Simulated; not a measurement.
Al$_{4}$C: geometry relaxation (part 1 of 2)

Al$_{4}$C (slab, 5 atoms in the cell), computed with DFT PBEsol, scalar-relativistic, plane waves, PAW, PAW set soft_1, no spin polarisation.

The structure derives from an entry of the Crystallography Open Database. The input holds or restrains some coordinates. Forces given for the steps count only the free coordinates. Figures and captions count atoms from 1; the log counts them from 0 in places.

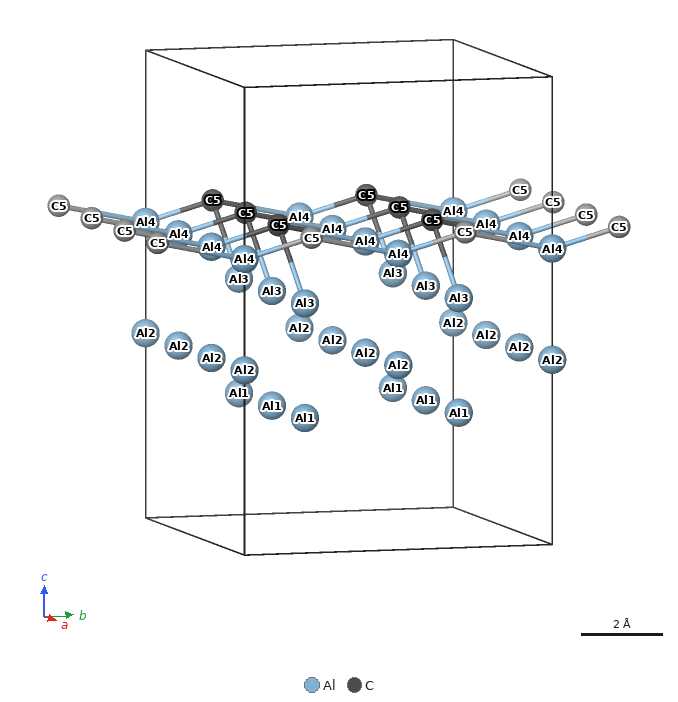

Figure 1. The starting structure (ball-and-stick view of the 3 × 2 repeat of the cell, with the vacuum cut short, seen slightly off an axis; neighbours outside the cell are drawn fainter; atoms are numbered from 1 in the order of the input). An atom can appear more than once, as a periodic image.

## Input
```yaml
crystal:
  lattice:
    - [2.8390753325, 0.0, 0.0]
    - [0.0, 4.0150588398, 0.0]
    - [0.0, 0.0, 19.7163007654]
  atoms:
    - { symbol: Al, position: [0.5, 0.5, 0.202877814] }
    - { symbol: Al, position: [0.0, 0.0, 0.2748759887] }
    - { symbol: Al, position: [0.5, 0.5, 0.3489712107] }
    - { symbol: Al, position: [0.0, 0.0, 0.4167262847] }
    - { symbol: C, position: [0.1666666667, 0.4, 0.4441147896] }
basis:
  ecutwfc: 420
kpoints:
  mp_grid: { grid: [9, 7, 1] }
hamiltonian:
  xc: pbesol
  pseudopotentials: { kind: paw, paw: { folder: soft_1 } }
scf:
  occupations: { method: gaussian, width: 0.1 }
output:
  forces: true
  eigenvalues: true
relax:
  adjacent_minimum: "off"
  f_tol: 0.025
  max_steps: 16
  constraints: [{ sites: [0, 1, 2, 3] }, { sites: [4], fix: xy }]
efield:
  axis: 3
  dipole_correction: true
  ramp_width: 0.04
```

Launched with:
```bash
dft run input.yaml --threads 1 --pin off --max-ram 3072MiB --backend cpu --events-out ev --progress --plain --runs-dir out
```

## What the program printed
```
Warning: [file] the record states the generating functional pbe (its physics header spells it `PBE`), which answers neither for hamiltonian.xc's functional nor for the pbesol family's — results may be inconsistent (PPs are generated against a specific XC)
Warning: [file] the record states the generating functional pbe (its physics header spells it `PBE`), which answers neither for hamiltonian.xc's functional nor for the pbesol family's — results may be inconsistent (PPs are generated against a specific XC)
Engine: dft, x86_64-unknown-linux-gnu
Pseudopotentials: kind: paw
Pseudopotential: Al, paw, valence charge 3, recommended cutoff 420 eV (normal), [file]
Pseudopotential: C, paw, valence charge 4, recommended cutoff 420 eV (normal), [file]
Functional definition: PBEsol
  exchange = pbesol_x
  correlation = pbesol_c
Crystal: 5 atoms, lattice volume = 224.747 Å³
Basis set: ecut = 420 eV, 4405 PW (Γ), exchange–correlation on 40×54×270 points (8 copies of the dense FFT grid, shifted against one another)
Bands: 13, of which v1, the nominal top of the filled ones, is band 8 counted from 1 (7 counted from 0)
Symmetry: 1 space group operations
Space group: P1 (ITA 1), of the structure as read, at distance tolerance 6.1e-5 Å
k-points: 32 of 63 (time reversal used)
Non-local potential: Al, projectors of the file, l = 0: 2, l = 1: 2, l = 2: 1
Non-local potential: C, projectors of the file, l = 0: 2, l = 1: 2, l = 2: 1
PAW form: soft (Blöchl's): semilocal exchange-correlation on the pseudo side does not see the compensation charge
PAW frozen core: Al, regenerated for the run's functional, and the local potential with it (the file was generated under x = pbe(κ = 0.804, μ = 0.2195149727645171), c = pbe(β = 0.06672455060314922))
PAW frozen core: C, regenerated for the run's functional, and the local potential with it (the file was generated under x = pbe(κ = 0.804, μ = 0.2195149727645171), c = pbe(β = 0.06672455060314922))
PAW one-centre angular grid: Al, 110 points (default); XC on 64 Gauss nodes
PAW one-centre angular grid: C, 110 points (default); XC on 64 Gauss nodes
Initial density: superposition of atomic densities (neutral atoms: chi_scale 0, normalization atom)
Initial wavefunctions: pseudopotential atomic-orbital guess
Functional: x = pbesol(κ = 0.804, μ = 0.12345679012345678), c = pbesol(β = 0.046)
SCF iter   1: F=—  HF=-2343.048986 eV  |F-HF|=—  |Δ(HF+E_count)|=         —  Δρ=5.17e-2  dr2=2.90e1  ethr=3.10e-3  p=-0.000 e·Å  D=-1.13e-7 V/Å  ΔV_dip=0.00 eV  dr2_dipole=8.22e0  V_vac-E_F(+/−)=7.40/7.40 eV  ⟨swp⟩=8.4  Hψ=3506  notcnv=0
efield: sawtooth ramp at fractional position 0.8035 (placed from the atoms, in the widest stretch of the axis that holds none; the zero of the levels goes with the place), width 0.0400; the density the first Hamiltonian is built on has a dipole p = -0.000 e·Å; the dipole correction subtracts the counter field D = -1.13e-7 V/Å, which shifts the + side's vacuum level by +0.00 eV against the − side's; the planar-averaged density in the ramp window peaks in size at 1.3e-7 e/Å³
preconditioner: auto → LDOS  [metal: Δε(μ)=0.013 eV  Ē_g=7.444 eV  σ=0.100 eV  W_gap=0.07  n_scr=20 (ndim 8)  ℏωp=9.9 eV  f_vac=0.520  D(μ)=2.76/eV (n_scr^D=8)  β→1.0]
SCF iter   2: F=—  HF=-2340.704166 eV  |F-HF|=—  |Δ(HF+E_count)|=    2.34e0  Δρ=2.92e-2  dr2=5.12e0  ethr=3.10e-3  p=-0.208 e·Å  D=-1.68e-1 V/Å  ΔV_dip=3.30 eV  dr2_dipole=1.55e0  V_vac-E_F(+/−)=5.34/2.04 eV  ⟨swp⟩=4.8  Hψ=1480  notcnv=0  defer=22
SCF iter   3: F=—  HF=-2340.212521 eV  |F-HF|=—  |Δ(HF+E_count)|=   4.92e-1  Δρ=5.75e-3  dr2=2.70e-1  ethr=3.10e-3  p=-0.092 e·Å  D=-7.39e-2 V/Å  ΔV_dip=1.46 eV  dr2_dipole=1.94e-2  V_vac-E_F(+/−)=5.55/4.09 eV  ⟨swp⟩=3.7  Hψ=1187  notcnv=0  defer=16
SCF iter   4: F=—  HF=-2340.178575 eV  |F-HF|=—  |Δ(HF+E_count)|=   3.39e-2  Δρ=1.45e-3  dr2=2.09e-2  ethr=1.69e-3  p=-0.094 e·Å  D=-7.58e-2 V/Å  ΔV_dip=1.49 eV  dr2_dipole=6.42e-3  V_vac-E_F(+/−)=5.47/3.98 eV  ⟨swp⟩=2.8  Hψ=726  notcnv=0  defer=18
SCF iter   5: F=—  HF=-2340.177766 eV  |F-HF|=—  |Δ(HF+E_count)|=   8.09e-4  Δρ=4.08e-4  dr2=4.71e-4  ethr=1.31e-4  p=-0.098 e·Å  D=-7.93e-2 V/Å  ΔV_dip=1.56 eV  dr2_dipole=4.46e-7  V_vac-E_F(+/−)=5.45/3.89 eV  ⟨swp⟩=2.2  Hψ=687  notcnv=0  defer=17
SCF iter   6: F=—  HF=-2340.177905 eV  |F-HF|=—  |Δ(HF+E_count)|=   1.39e-4  Δρ=1.03e-4  dr2=3.27e-5  ethr=2.94e-6  p=-0.100 e·Å  D=-8.02e-2 V/Å  ΔV_dip=1.58 eV  dr2_dipole=6.06e-7  V_vac-E_F(+/−)=5.43/3.85 eV  ⟨swp⟩=2.5  Hψ=673  notcnv=0  defer=17
SCF iter   7: F=-2340.177917 eV  HF=-2340.177916 eV  |F-HF|=2.92e-7  |Δ(HF+E_count)|=   1.16e-5  Δρ=2.65e-5  dr2=2.56e-6  ethr=9.77e-8  p=-0.100 e·Å  D=-8.04e-2 V/Å  ΔV_dip=1.59 eV  dr2_dipole=9.44e-8  V_vac-E_F(+/−)=5.43/3.84 eV  ⟨swp⟩=13.0  Hψ=3197  notcnv=0
SCF 1 converged in 7 iterations: F = -2340.177917 eV  dr2 = 2.56e-6
  greatest PAW one-centre occupation: 0.706 electrons in one spin orbital (limit 2), on the C atom at site 4 (counted from 0), in its partial waves of l = 0
relax step   1: F+E_penalty+E_count = -2340.17791653 eV  Δ(F+E_penalty+E_count) = +0.000e0 eV  max|allowed force component| = 5.523e-1 eV/Å  Δτ_max = 0.0000 Å  (7 SCF iters, dr2 threshold 1.56e-5 eV, accepted)
Initial density: handed on by an earlier stage of this run
Initial wavefunctions: those handed on with the density
iter 1 solved again at ethr=1.06e-4 eV; its pass at ethr=3.10e-3 eV (dr2=1.69e-2 eV) is discarded
SCF iter   1: F=—  HF=-2340.198171 eV  |F-HF|=—  |Δ(HF+E_count)|=         —  Δρ=1.79e-3  dr2=1.74e-2  ethr=1.06e-4  p=-0.100 e·Å  D=-8.04e-2 V/Å  ΔV_dip=1.59 eV  dr2_dipole=1.43e-3  V_vac-E_F(+/−)=5.46/3.88 eV  ⟨swp⟩=1.0  Hψ=1728  notcnv=0  defer=18
efield: sawtooth ramp at fractional position 0.8035 (handed on by an earlier solve), width 0.0400; the density the first Hamiltonian is built on has a dipole p = -0.100 e·Å; the dipole correction subtracts the counter field D = -8.04e-2 V/Å, which shifts the + side's vacuum level by +1.59 eV against the − side's; the planar-averaged density in the ramp window peaks in size at 4.6e-7 e/Å³
preconditioner: auto → LDOS  [metal: Δε(μ)=0.061 eV  Ē_g=6.794 eV  σ=0.100 eV  W_gap=0.31  n_scr=20 (ndim 8)  ℏωp=9.9 eV  f_vac=0.548  D(μ)=2.37/eV (n_scr^D=8)  β→1.0]
SCF iter   2: F=—  HF=-2340.195444 eV  |F-HF|=—  |Δ(HF+E_count)|=   2.73e-3  Δρ=7.68e-4  dr2=1.95e-3  ethr=1.06e-4  p=-0.094 e·Å  D=-7.54e-2 V/Å  ΔV_dip=1.49 eV  dr2_dipole=2.33e-4  V_vac-E_F(+/−)=5.35/3.86 eV  ⟨swp⟩=2.8  Hψ=700  notcnv=0  defer=18
SCF iter   3: F=—  HF=-2340.195215 eV  |F-HF|=—  |Δ(HF+E_count)|=   2.28e-4  Δρ=2.70e-4  dr2=2.69e-4  ethr=1.22e-5  p=-0.096 e·Å  D=-7.72e-2 V/Å  ΔV_dip=1.52 eV  dr2_dipole=5.43e-7  V_vac-E_F(+/−)=5.38/3.86 eV  ⟨swp⟩=2.2  Hψ=688  notcnv=0  defer=18
SCF iter   4: F=—  HF=-2340.195169 eV  |F-HF|=—  |Δ(HF+E_count)|=   4.64e-5  Δρ=8.75e-5  dr2=4.18e-5  ethr=1.68e-6  p=-0.095 e·Å  D=-7.66e-2 V/Å  ΔV_dip=1.51 eV  dr2_dipole=4.20e-6  V_vac-E_F(+/−)=5.37/3.86 eV  ⟨swp⟩=2.9  Hψ=726  notcnv=0  defer=18
SCF iter   5: F=-2340.195166 eV  HF=-2340.195166 eV  |F-HF|=6.64e-7  |Δ(HF+E_count)|=   2.77e-6  Δρ=1.65e-5  dr2=1.21e-6  ethr=1.19e-7  p=-0.095 e·Å  D=-7.65e-2 V/Å  ΔV_dip=1.51 eV  dr2_dipole=1.45e-7  V_vac-E_F(+/−)=5.36/3.85 eV  ⟨swp⟩=10.3  Hψ=2730  notcnv=0
SCF 2 converged in 5 iterations: F = -2340.195166 eV  dr2 = 1.21e-6
  greatest PAW one-centre occupation: 0.705 electrons in one spin orbital (limit 2), on the C atom at site 4 (counted from 0), in its partial waves of l = 0
relax step   2: F+E_penalty+E_count = -2340.19516563 eV  Δ(F+E_penalty+E_count) = -1.725e-2 eV  max|allowed force component| = 4.095e-1 eV/Å  Δτ_max = 0.0359 Å  (5 SCF iters, dr2 threshold 1.91e-5 eV, accepted)
iter 1 solved again at ethr=1.34e-3 eV; its pass at ethr=3.10e-3 eV (dr2=2.14e-1 eV) is discarded
SCF iter   1: F=—  HF=-2340.245324 eV  |F-HF|=—  |Δ(HF+E_count)|=         —  Δρ=5.91e-3  dr2=2.24e-1  ethr=1.34e-3  p=-0.095 e·Å  D=-7.65e-2 V/Å  ΔV_dip=1.51 eV  dr2_dipole=2.45e-2  V_vac-E_F(+/−)=5.49/3.98 eV  ⟨swp⟩=1.0  Hψ=2188  notcnv=0  defer=18
efield: sawtooth ramp at fractional position 0.8035 (handed on by an earlier solve), width 0.0400; the density the first Hamiltonian is built on has a dipole p = -0.095 e·Å; the dipole correction subtracts the counter field D = -7.65e-2 V/Å, which shifts the + side's vacuum level by +1.51 eV against the − side's; the planar-averaged density in the ramp window peaks in size at 2.5e-7 e/Å³
preconditioner: auto → LDOS  [metal: Δε(μ)=0.033 eV  Ē_g=6.890 eV  σ=0.100 eV  W_gap=0.18  n_scr=20 (ndim 8)  ℏωp=9.9 eV  f_vac=0.550  D(μ)=2.94/eV (n_scr^D=8)  β→1.0]
SCF iter   2: F=—  HF=-2340.217908 eV  |F-HF|=—  |Δ(HF+E_count)|=   2.74e-2  Δρ=2.36e-3  dr2=2.18e-2  ethr=1.34e-3  p=-0.076 e·Å  D=-6.09e-2 V/Å  ΔV_dip=1.20 eV  dr2_dipole=4.68e-3  V_vac-E_F(+/−)=5.15/3.95 eV  ⟨swp⟩=2.4  Hψ=722  notcnv=0  defer=18
SCF iter   3: F=—  HF=-2340.216444 eV  |F-HF|=—  |Δ(HF+E_count)|=   1.46e-3  Δρ=1.19e-3  dr2=6.45e-3  ethr=1.36e-4  p=-0.082 e·Å  D=-6.64e-2 V/Å  ΔV_dip=1.31 eV  dr2_dipole=1.96e-4  V_vac-E_F(+/−)=5.22/3.91 eV  ⟨swp⟩=2.3  Hψ=784  notcnv=0  defer=18
SCF iter   4: F=—  HF=-2340.215294 eV  |F-HF|=—  |Δ(HF+E_count)|=   1.15e-3  Δρ=2.47e-4  dr2=2.88e-4  ethr=4.03e-5  p=-0.079 e·Å  D=-6.40e-2 V/Å  ΔV_dip=1.26 eV  dr2_dipole=7.20e-5  V_vac-E_F(+/−)=5.17/3.91 eV  ⟨swp⟩=2.6  Hψ=677  notcnv=0  defer=20
SCF iter   5: F=-2340.215306 eV  HF=-2340.215304 eV  |F-HF|=2.54e-6  |Δ(HF+E_count)|=   9.70e-6  Δρ=4.44e-5  dr2=3.33e-6  ethr=6.55e-8  p=-0.080 e·Å  D=-6.43e-2 V/Å  ΔV_dip=1.27 eV  dr2_dipole=6.55e-8  V_vac-E_F(+/−)=5.17/3.91 eV  ⟨swp⟩=10.4  Hψ=2932  notcnv=0
SCF 3 converged in 5 iterations: F = -2340.215306 eV  dr2 = 3.33e-6
  greatest PAW one-centre occupation: 0.704 electrons in one spin orbital (limit 2), on the C atom at site 4 (counted from 0), in its partial waves of l = 0
relax step   3: F+E_penalty+E_count = -2340.21530619 eV  Δ(F+E_penalty+E_count) = -2.014e-2 eV  max|allowed force component| = 1.264e-2 eV/Å  Δτ_max = 0.0987 Å  (5 SCF iters, dr2 threshold 1.05e-5 eV, accepted)
iter 1 solved again at ethr=2.09e-8 eV; its pass at ethr=3.10e-3 eV (dr2=3.34e-6 eV) is discarded
```

Run time: the PBEsol relaxation behind this (5 atoms in its input) took 20 s (wall time) on one thread of Intel Xeon 6975P-C (Granite Rapids), with a peak memory of 0.45 GiB. The host was shared, so the time is rough. The program was a development build.
